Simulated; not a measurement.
**Single-point calculation, with input and output: Eu3Mg (part 1 of 2)**

System: Eu3Mg (Fm-3m, 4 atoms in the cell).
Method: DFT LDA+U, spin-orbit coupling, plane waves, PAW, Ueff = 6 eV on Eu f.

The structure derives from a Materials Project entry. It belongs to a series of runs on one base structure; here: spin-orbit coupling, moments along [0, 0, 1]. Figures and captions count atoms from 1; the log counts them from 0 in places.

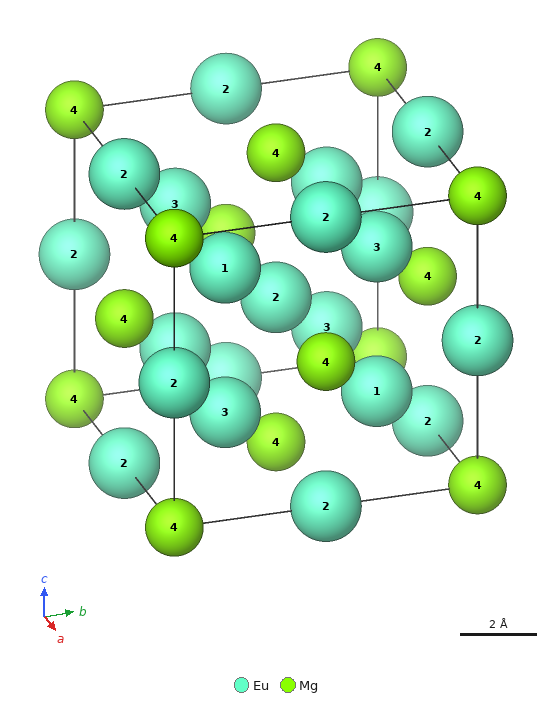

**Figure 1.** The structure as given in the input (spheres-only view of the cell 4 times as large as that of the calculation, set on its symmetry axes, seen at an oblique angle; atoms are numbered from 1 in the order of the input). An atom can appear more than once, as a periodic image.

The input:
```yaml
crystal:
  lattice:
    - [0.0, 4.2053446697, 4.2053446697]
    - [4.2053446697, 0.0, 4.2053446697]
    - [4.2053446697, 4.2053446697, 0.0]
  atoms:
    - { symbol: Eu, position: [0.25, 0.25, 0.25], spin: 7.87, spin_axis: [0.0, 0.0, 1.0] }
    - { symbol: Eu, position: [0.5, 0.5, 0.5], spin: 7.92, spin_axis: [0.0, 0.0, 1.0] }
    - { symbol: Eu, position: [0.75, 0.75, 0.75], spin: 7.87, spin_axis: [0.0, 0.0, 1.0] }
    - { symbol: Mg, position: [0.0, 0.0, 0.0] }
basis:
  ecutwfc: 420
  ecutrho_ratio: 4
kpoints:
  mp_grid: { grid: [6, 6, 6] }
hamiltonian:
  xc: lda
  hubbard: { sites: [{ species: Eu, l: f, u_eff: 6.0 }] }
scf:
  occupations: { method: gaussian, width: 0.05 }
  lower_state_search: "off"
  convergence: { dr2_threshold: 1.0e-09 }
output:
  forces: true
  stress: true
  eigenvalues: true
  populations: true
  hubbard: { sites: [{ species: Eu, l: f }] }
magnetization:
  noncollinear: true
  spin_orbit: true
checkpoint:
  read: start.run
  write: ck
  compress: false
  write_wavefunctions: false
  write_every: 100000
```

Machine: 4 threads of Intel Xeon (Sapphire Rapids), 32 GiB of memory available, shared host.

Run as:
```bash
dft run input.yaml --threads 4 --pin off --max-ram 9216MiB --backend cpu --events-out ev --progress --plain --runs-dir out
```

Log:
```
Warning: output.stress: scf.convergence.dr2_threshold = 1e-9 eV is looser than the 4e-10 eV advised for a printed stress (1e-10 eV for each atom of the cell: 4). What an SCF threshold leaves in a stress goes as its square root, and in the free energy as the threshold itself, and one threshold admits the most on a small cell: of the crystals measured, under no hybrid functional and no lock of the moments, on runs that ended without the residual-converged pass, on stresses that held no estimate of that error, the worst erred by over 100 MPa in a component at 1e-7 eV an atom and by under 5 at 1e-10. Set scf.convergence.dr2_threshold to 4e-10 eV or tighter. The threshold is an SCF's pass mark: one that does not reach it within its budget of iterations ends unconverged, or closes short of it on a stop that the run arms, and scf.convergence.dr2_threshold's page says what that costs each kind of run
Warning: checkpoint.read: spin treatment differs: saved collinear, current noncollinear; the saved charge density seeds this run and the saved magnetisation is carried along the axis that this deck's starting moments share; the saved density holds an absolute magnetisation of 2.3e1 μB; saved orbitals are not carried; the saved PAW projector densities are carried along that axis; the saved DFT+U occupations are carried along that axis
Eu: projections on atomic orbitals take those of the free atom [Kr 4d10] 4f7 5s2 5p6 5d0 6s2, of charge +0.00 (hamiltonian.pseudopotentials.projection_atoms); the dataset's partial waves leave at most 9.9e-4 of an orbital's norm unspanned inside its sphere
Mg: projections on atomic orbitals take those of the free atom [He] 2s2 2p6 3s2, of charge +0.00 (hamiltonian.pseudopotentials.projection_atoms); the dataset's partial waves leave at most 1.6e-11 of an orbital's norm unspanned inside its sphere
band count auto-derived: 100, from the close of a first SCF at 74 (N_el = 61.0; filled up to band 61; 74 by the electrons, moments and atoms)
Engine: dft, x86_64-unknown-linux-gnu
Pseudopotentials: kind: paw_fr
Pseudopotential: Eu, paw_fr, valence charge 17, recommended cutoff 420 eV (normal), Eu.paw#standard-fr
Pseudopotential: Mg, paw_fr, valence charge 10, recommended cutoff 420 eV (normal), Mg.paw#standard-fr
Functional definition: SPW92
  exchange = slater_x
  correlation = pw_c
Crystal: 4 atoms, lattice volume = 148.742 Å³
Basis set: ecut = 420 eV, 2891 PW (Γ)
Bands: 74, of which v1, the nominal top of the filled ones, is band 61 counted from 1 (60 counted from 0)
Symmetry: 8 space group operations + 8 with time reversal
Magnetic group: BNS 139.537 (UNI 1197), of the structure as read, at distance tolerance 5.3e-5 Å
k-points: 30 of 216 (time reversal used)
Projection manifold: j_resolved (fully-relativistic pseudo-atomic orbitals)
Non-local potential: Eu, projectors of the file, l = 0: 3, l = 1: 4, l = 2: 4, l = 3: 6
Non-local potential: Mg, projectors of the file, l = 0: 3, l = 1: 4, l = 2: 2
PAW form: soft (Blöchl's): semilocal exchange-correlation on the pseudo side does not see the compensation charge
PAW frozen core: Eu, regenerated for the run's functional, and the local potential with it (the file was generated under x = pbe(κ = 0.804, μ = 0.2195149727645171), c = pbe(β = 0.06672455060314922))
PAW frozen core: Mg, regenerated for the run's functional, and the local potential with it (the file was generated under x = pbe(κ = 0.804, μ = 0.2195149727645171), c = pbe(β = 0.06672455060314922))
PAW one-centre angular grid: Eu, 590 points (default); XC on 64 Gauss nodes
PAW one-centre angular grid: Mg, 110 points (default); XC on 64 Gauss nodes
Initial density: read from a saved state, or passed on in memory by an earlier SCF of this step, an earlier step, the calling program or the single point that the run made first
Starting moments: Σ|m| = 23.66 μB on 3 of 4 sites; this step starts from the density that it was given
Initial wavefunctions: pseudopotential atomic-orbital guess
Functional: x = slater, c = lda
iter 1 solved again at ethr=1.65e-5 eV; its pass at ethr=3.10e-3 eV (dr2=1.01e-2 eV) is discarded
SCF iter   1: F=—  HF=-27624.290984 eV  |F-HF|=—  |Δ(HF+E_count)|=         —  Δρ=5.25e-3  dr2=1.16e-2  dr2_m=2.33e-3  ethr=1.65e-5  |M|=2.26e1 ∫|m|=2.26e1 μB  |m|>n=0.0e0 m-floor=0.0e0 τ_xc=0.0e0  β_m=0.30  ⟨swp⟩=4.3  Hψ=20220  notcnv=0
preconditioner: auto → Kerker (q_TF=auto, 2.352 Å⁻¹)  [metal: Δε(μ)=0.013 eV  Ē_g=7.980 eV  σ=0.050 eV  W_gap=0.14  n_scr=26 (ndim 8)  ℏωp=19.5 eV  f_vac=0.000  D(μ)=5.14/eV (n_scr^D=50)]
spin=Noncollinear: Kerker preconditioning applied to the charge; magnetization (m_x, m_y, m_z) channels mix plain (no charge-response kernel on spin).
SCF iter   2: F=—  HF=-27624.328764 eV  |F-HF|=—  |Δ(HF+E_count)|=   3.78e-2  Δρ=4.11e-3  dr2=8.38e-3  dr2_m=2.07e-3  ethr=1.65e-5  |M|=2.26e1 ∫|m|=2.26e1 μB  |m|>n=0.0e0 m-floor=0.0e0 τ_xc=2.5e-20  β_m=0.48  ⟨swp⟩=2.0  Hψ=3079  notcnv=0
SCF iter   3: F=—  HF=-27624.421268 eV  |F-HF|=—  |Δ(HF+E_count)|=   9.25e-2  Δρ=6.60e-4  dr2=3.29e-4  dr2_m=1.18e-4  ethr=1.37e-5  |M|=2.25e1 ∫|m|=2.25e1 μB  |m|>n=0.0e0 m-floor=0.0e0 τ_xc=1.1e-19  β_m=0.65  ⟨swp⟩=3.0  Hψ=5240  notcnv=0
SCF iter   4: F=—  HF=-27624.442233 eV  |F-HF|=—  |Δ(HF+E_count)|=   2.10e-2  Δρ=1.17e-3  dr2=1.54e-4  dr2_m=4.89e-4  ethr=5.40e-7  |M|=2.25e1 ∫|m|=2.25e1 μB  |m|>n=0.0e0 m-floor=0.0e0 τ_xc=1.8e-19  β_m=0.77  ⟨swp⟩=4.0  Hψ=5489  notcnv=0
SCF iter   5: F=—  HF=-27624.446443 eV  |F-HF|=—  |Δ(HF+E_count)|=   4.21e-3  Δρ=2.39e-4  dr2=5.35e-5  dr2_m=2.79e-5  ethr=2.53e-7  |M|=2.25e1 ∫|m|=2.25e1 μB  |m|>n=0.0e0 m-floor=0.0e0 τ_xc=2.9e-19  β_m=0.89  ⟨swp⟩=4.0  Hψ=5238  notcnv=0
SCF iter   6: F=—  HF=-27624.446482 eV  |F-HF|=—  |Δ(HF+E_count)|=   3.87e-5  Δρ=1.31e-4  dr2=6.95e-6  dr2_m=9.34e-6  ethr=8.77e-8  |M|=2.25e1 ∫|m|=2.25e1 μB  |m|>n=0.0e0 m-floor=0.0e0 τ_xc=3.5e-19  β_m=0.94  ⟨swp⟩=3.0  Hψ=4706  notcnv=0
SCF iter   7: F=—  HF=-27624.446501 eV  |F-HF|=—  |Δ(HF+E_count)|=   1.95e-5  Δρ=4.94e-5  dr2=2.92e-6  dr2_m=2.27e-6  ethr=1.14e-8  |M|=2.25e1 ∫|m|=2.25e1 μB  |m|>n=0.0e0 m-floor=0.0e0 τ_xc=3.9e-19  β_m=0.97  ⟨swp⟩=3.0  Hψ=4600  notcnv=0
SCF iter   8: F=—  HF=-27624.446589 eV  |F-HF|=—  |Δ(HF+E_count)|=   8.75e-5  Δρ=6.04e-5  dr2=4.65e-6  dr2_m=1.66e-6  ethr=4.79e-9  |M|=2.25e1 ∫|m|=2.25e1 μB  |m|>n=0.0e0 m-floor=0.0e0 τ_xc=4.1e-19  β_m=0.87  ⟨swp⟩=3.0  Hψ=4674  notcnv=0
SCF iter   9: F=—  HF=-27624.446590 eV  |F-HF|=—  |Δ(HF+E_count)|=   8.07e-7  Δρ=2.66e-5  dr2=7.82e-7  dr2_m=3.97e-7  ethr=4.79e-9  |M|=2.25e1 ∫|m|=2.25e1 μB  |m|>n=0.0e0 m-floor=0.0e0 τ_xc=4.2e-19  β_m=0.93  ⟨swp⟩=3.0  Hψ=4639  notcnv=0
SCF iter  10: F=—  HF=-27624.446591 eV  |F-HF|=—  |Δ(HF+E_count)|=   1.53e-6  Δρ=8.54e-6  dr2=8.35e-8  dr2_m=4.28e-8  ethr=1.28e-9  |M|=2.25e1 ∫|m|=2.25e1 μB  |m|>n=0.0e0 m-floor=0.0e0 τ_xc=4.4e-19  β_m=0.94  ⟨swp⟩=3.0  Hψ=4550  notcnv=0
SCF iter  11: F=—  HF=-27624.446591 eV  |F-HF|=—  |Δ(HF+E_count)|=   1.01e-7  Δρ=2.60e-6  dr2=5.93e-9  dr2_m=2.79e-9  ethr=1.37e-10  |M|=2.25e1 ∫|m|=2.25e1 μB  |m|>n=0.0e0 m-floor=0.0e0 τ_xc=4.5e-19  β_m=0.86  ⟨swp⟩=3.0  Hψ=4864  notcnv=0
SCF iter  12: F=—  HF=-27624.446591 eV  |F-HF|=—  |Δ(HF+E_count)|=  2.91e-11  Δρ=7.09e-7  dr2=3.65e-10  dr2_m=2.21e-10  ethr=1.64e-12  |M|=2.25e1 ∫|m|=2.25e1 μB  |m|>n=0.0e0 m-floor=0.0e0 τ_xc=4.5e-19  β_m=0.93  ⟨swp⟩=9.2  Hψ=15172  notcnv=0
SCF iter  13: F=-27624.446591 eV  HF=-27624.446591 eV  |F-HF|=4.37e-11  |Δ(HF+E_count)|=   1.07e-9  Δρ=1.95e-7  dr2=3.75e-11  dr2_m=1.16e-11  ethr=1.00e-12  |M|=2.25e1 ∫|m|=2.25e1 μB  |m|>n=0.0e0 m-floor=0.0e0 τ_xc=4.5e-19  ⟨swp⟩=6.1  Hψ=9226  notcnv=0
SCF 1, on 74 bands, converged in 13 iterations: F = -27624.446591 eV; the run's SCF on all bands comes behind
  greatest PAW one-centre occupation: 1.000 electrons in one spin orbital (limit 2), on the Mg atom at site 3 (counted from 0), in its partial waves of l = 0
The result of the SCF on 74 bands, without a stress, told ahead of the SCF on all bands, whose result is the run's:
SCF converged after 13 iterations
Magnetization: |M| = 22.4752 μB,  M = (-0.0000, +0.0000, +22.4752) μB
Absolute magnetization: 22.4759 μB (∫|m|, with the PAW one-centre terms)
  site 0: m = (+0.0000, +0.0000, +7.1026) μB, |m| = 7.1026 μB  (R = 1.50 Å)
  site 1: m = (-0.0000, -0.0000, +7.1549) μB, |m| = 7.1549 μB  (R = 1.50 Å)
  site 2: m = (+0.0000, +0.0000, +7.1026) μB, |m| = 7.1026 μB  (R = 1.50 Å)
  site 3: m = (-0.0000, -0.0000, +0.0971) μB, |m| = 0.0971 μB  (R = 1.50 Å)
Free energy (F): -27624.446591 eV
Harris-Foulkes:  -27624.446591 eV  (|F-HF|=4.37e-11)
Internal energy: -27624.440159 eV  (E = F + TS)
E sigma→0 (E₀):  -27624.443375 eV
Entropy (-TS):   -0.006432 eV (-1.608 meV/atom)
Fermi energy:    8.240878 eV
--- Per-component energies (eV) ---
  E_band       = -545.222924
  E_kinetic    = 1122.279304
  E_local      = -8152.182170  (includes V_loc(G=0)·N_el)
  E_nonlocal   = 1563.521293
  E_hartree    = 3176.387068
  E_xc         = -547.136329
  E_vxc        = -633.871968  (∫ρ·V_xc dr)
  E_hubbard    = 0.260731  (on-site DFT+U / exact-exchange correction)
  E_vhub       = -62.255331  (the Hubbard potential's part of the band-sum identity)
  E_paw        = -18879.118680  (= ΣΔE_a)
  E_vpaw       = -735.488594  (= ΣTr[D̂ρ^β])
  E_aug_tail   = -0.000003  (compensation charges beyond the density's cutoff)
  E_ewald      = -5912.008866
  E_core_change = 3.557493  (= ΣΔE_core)
  E_smearing   = -0.006432  (= −TS)
  E_closure    = 0.000000  (closes the sum)
  Σ components = -27624.446591   (vs F -27624.446591, Δ=0.00e0)
--- Hubbard shell moments (per corrected site; Tr N, ν in electrons; μ in μ_B) ---
  shell 0: Tr N=6.9762  μ_S=(+0.0000, -0.0000, +6.9312)  μ_L=(+0.0000, +0.0000, +0.0115)  μ=(+0.0000, +0.0000, +6.9427)  ν=0.2013 along (+0.000, +0.000, +1.000)
  shell 1: Tr N=6.9731  μ_S=(-0.0000, -0.0000, +6.9280)  μ_L=(+0.0000, -0.0000, +0.0111)  μ=(+0.0000, -0.0000, +6.9391)  ν=0.2008 along (-0.000, +0.000, +1.000)
  shell 2: Tr N=6.9762  μ_S=(+0.0000, +0.0000, +6.9312)  μ_L=(+0.0000, -0.0000, +0.0115)  μ=(+0.0000, -0.0000, +6.9427)  ν=0.2013 along (+0.000, -0.000, +1.000)
--- Forces (eV/Å), atoms counted from 1 ---
  atom   1  Eu     0.00000000    -0.00000000     0.00000000
  atom   2  Eu    -0.00000000     0.00000000     0.00000000
  atom   3  Eu    -0.00000000    -0.00000000     0.00000000
  atom   4  Mg     0.00000000     0.00000000     0.00000000
  max |Σ_I F_I| component: 3.63e-18 eV/Å
--- Band table (eV; the first three rows and the last of 30) ---
  k-point 0: bands = ["-67.0300", "-67.0234", "-34.6479", "-34.6451", "-34.3622", "-34.3592", "-34.3564", "-34.3536", "-32.7873", "-32.6128", "-32.6119", "-29.7748", "-29.6046", "-29.6018", "-13.9649", "-13.7696", "-13.6357", "-13.2551", "-13.0594", "-12.9117", "-10.7094", "-10.4847", "-10.2510", "-9.5979", "-9.3789", "-9.1156", "-8.9825", "-8.7631", "-8.4956", "-8.4776", "-8.2757", "-7.9709", "3.4712", "4.0772", "5.3114", "5.3758", "5.4485", "5.4789", "5.4914", "5.5231", "5.5301", "5.5440", "5.6196", "5.6767", "5.7069", "5.7310", "5.7701", "5.8194", "5.8530", "5.8660", "5.9039", "5.9183", "5.9649", "6.0384", "6.0452", "7.6172", "7.6179", "7.7873", "7.8236", "7.8674", "8.4358", "8.4375", "8.4508", "8.4939", "8.5328", "8.9290", "9.0167", "9.1331", "9.9204", "10.0364", "10.1401", "10.3802", "10.6575", "11.6567"]
  k-point 1: bands = ["-67.0299", "-67.0234", "-34.6479", "-34.6451", "-34.3622", "-34.3592", "-34.3564", "-34.3536", "-32.7853", "-32.6139", "-32.6124", "-29.7723", "-29.6062", "-29.6032", "-13.9575", "-13.7672", "-13.6505", "-13.2456", "-13.0549", "-12.9274", "-10.6952", "-10.4773", "-10.2751", "-9.5839", "-9.3742", "-9.1445", "-8.9692", "-8.7652", "-8.5129", "-8.4591", "-8.2495", "-7.9970", "3.7123", "4.3227", "5.3103", "5.3764", "5.4509", "5.4748", "5.4828", "5.5207", "5.5303", "5.5592", "5.6250", "5.6631", "5.7037", "5.7393", "5.7650", "5.8100", "5.8450", "5.8627", "5.8968", "5.9187", "5.9550", "6.0333", "6.0427", "7.4047", "7.5317", "7.5405", "7.9806", "8.1372", "8.1764", "8.2365", "8.2537", "8.6908", "8.8989", "8.9270", "8.9564", "9.0528", "9.6156", "9.9246", "10.0440", "10.9935", "11.1233", "11.2859"]
  k-point 2: bands = ["-67.0298", "-67.0235", "-34.6479", "-34.6451", "-34.3622", "-34.3592", "-34.3564", "-34.3536", "-32.7812", "-32.6162", "-32.6134", "-29.7671", "-29.6094", "-29.6063", "-13.9412", "-13.7566", "-13.6875", "-13.2243", "-13.0411", "-12.9660", "-10.6629", "-10.4552", "-10.3342", "-9.5514", "-9.3538", "-9.2168", "-8.9453", "-8.7459", "-8.5902", "-8.3832", "-8.2113", "-8.0523", "4.3725", "4.9838", "5.3076", "5.3784", "5.4511", "5.4714", "5.4726", "5.5196", "5.5413", "5.5713", "5.6267", "5.6442", "5.6931", "5.7383", "5.7644", "5.7900", "5.8266", "5.8556", "5.8914", "5.9097", "5.9415", "6.0199", "6.0401", "6.5440", "7.1016", "7.5783", "7.5973", "8.2214", "8.2497", "8.3504", "8.6134", "8.6647", "8.9165", "9.0155", "9.1663", "9.4513", "9.5194", "9.8522", "9.9629", "10.0609", "10.5840", "10.6572"]
```

Run time: the LDA+U single point with spin-orbit coupling behind this (4 atoms in its input) took 78 s of wall time on 4 threads of Intel Xeon Platinum 8488C (Sapphire Rapids). The machine was shared with other jobs. The program was a development build.
